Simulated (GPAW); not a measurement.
Consider C on a Si site in MgAl2Si2.

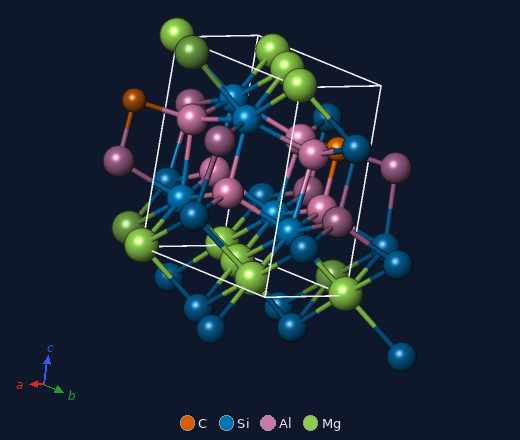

The structure (carbon orange, silicon blue, aluminium pink, magnesium green). Some periodic images of atoms are drawn too.

```cif
data_structure
_symmetry_space_group_name_H-M 'P 1'
_symmetry_Int_Tables_number 1
_cell_length_a 7.0726
_cell_length_b 7.0726
_cell_length_c 7.8287
_cell_angle_alpha 116.853
_cell_angle_beta 116.853
_cell_angle_gamma 60.000
_cell_volume 289.36
loop_
_atom_site_label
_atom_site_type_symbol
_atom_site_fract_x
_atom_site_fract_y
_atom_site_fract_z
_atom_site_occupancy
C1 C 0.22463 0.89130 0.67390 1
Si2 Si 0.58824 0.25491 0.76473 1
Si3 Si 0.91551 0.58218 0.74653 1
Si4 Si 0.41523 0.75328 0.24542 1
Si5 Si 0.74357 0.08190 0.24542 1
Si6 Si 0.08661 0.41024 0.24542 1
Al7 Al 0.11928 0.78595 0.35784 1
Al8 Al 0.46140 0.12807 0.38421 1
Al9 Al 0.78833 0.45500 0.36499 1
Al10 Al 0.50557 0.88548 0.64833 1
Al11 Al 0.92394 0.17224 0.64833 1
Al12 Al 0.21882 0.59060 0.64833 1
Mg13 Mg 0.00770 0.99954 0.00892 1
Mg14 Mg 0.33287 0.33501 0.00892 1
Mg15 Mg 0.66835 0.67436 0.00892 1
```

Absorber: atom 1, with 3 Al at 2.06 Å and 1 Al at 2.11 Å (4-fold; the defect atom itself). Method: GPAW, PBE, excited-electron core hole (neutral cell), 15-atom cell with 7.1 Å between holes, 3×3×3 k points, dipole transitions, Gaussian full width 0.9 eV up to 4 eV, rising linearly to 3.5 eV at 25 eV.

**Question.** Predict the near-edge structure at the C K edge.

Main maxima up to 23 eV above the zero (height): 1.5 eV (1.37), 2.8 eV (1.80), 6.2 eV (1.22), 10.5 eV (0.91), 14.4 eV (0.97) and 19.4 eV (0.89). A K edge sees empty p states on the absorber. The total-energy difference is 288.89 eV. One term is added: -6.71 eV, since the hole is spin-paired here and a spin-polarised one costs that much less in the free atom (computed apart). The photon energy is then 282.18 eV. The functional leaves an error of a few eV in such absolute values.

The C K spectrum (energy from the lowest empty level; intensity scaled to a mean of 1 over the first 20 eV):

| E (eV) | isotropic | ε ∥ x | ε ∥ z |
| --- | --- | --- | --- |
| -2.0 | 0.00 | 0.00 | 0.00 |
| -0.5 | 0.08 | 0.09 | 0.08 |
| 1.0 | 1.26 | 1.27 | 1.24 |
| 2.5 | 1.66 | 1.84 | 1.29 |
| 4.0 | 1.34 | 1.30 | 1.42 |
| 5.5 | 0.99 | 0.97 | 1.05 |
| 7.0 | 1.06 | 1.06 | 1.07 |
| 8.5 | 0.95 | 0.92 | 1.01 |
| 10.0 | 0.88 | 0.92 | 0.81 |
| 11.5 | 0.81 | 0.85 | 0.71 |
| 13.0 | 0.74 | 0.76 | 0.72 |
| 14.5 | 0.96 | 1.03 | 0.84 |
| 16.0 | 0.80 | 0.81 | 0.77 |
| 17.5 | 0.83 | 0.91 | 0.67 |
| 19.0 | 0.89 | 0.97 | 0.73 |
| 20.5 | 0.85 | 0.90 | 0.75 |
| 22.0 | 0.72 | 0.75 | 0.68 |
| 23.5 | 0.66 | 0.65 | 0.67 |

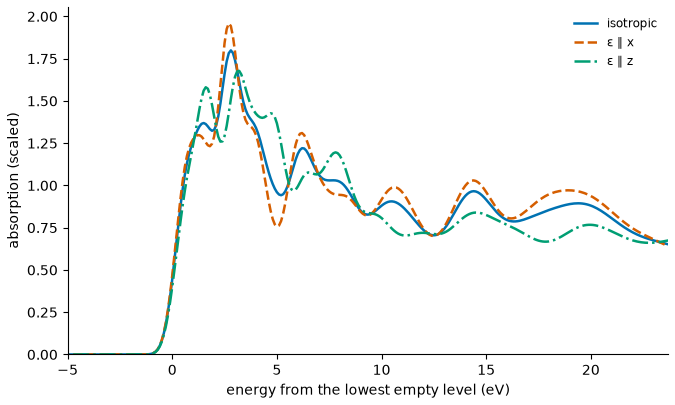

The C K edge.

In so small a cell the defects form an ordered array, and no site is far from one. The mesh is coarse (0.36 Å⁻¹ between points), so small maxima may be mesh ripples.

Measured cost of the runs behind these results (GPAW, PBE, Mg3Al6Si5C, 15 atoms, cutoff 400 eV), all on 4 MPI ranks of Intel Xeon 6975P-C (Granite Rapids), shared host:

| run | k-mesh | spectrum's k-mesh | empty bands | core hole | wall time |
| --- | --- | --- | --- | --- | --- |
| SCF | 4×4×4 | – | – | – | 47 s |
| core-level spectrum | 3×3×3 | 3×3×3 | 136 | XCH | 72 s |

[Banner, clock and machine lines of the logs are left out without a mark of their own.]

[Logs are printed without paths, hosts, clocks, repeated set-up lines and the standing remarks that a program may print on its own settings, such as how far it seeks lower states.]

[Hosts, paths, dates, database ids (printed as entryN), source tags and the programs' standing remarks are cut or masked in the printed files.]

[Lists of maxima count a maximum above −3 eV only where it reaches 4 % of the highest in the window and stands out from its surroundings by 2 % of it (1.5 % where it reaches 55 %); shoulders and weaker maxima are passed over, and of the rest the first, up to two pre-edge ones and the few strongest are named.]
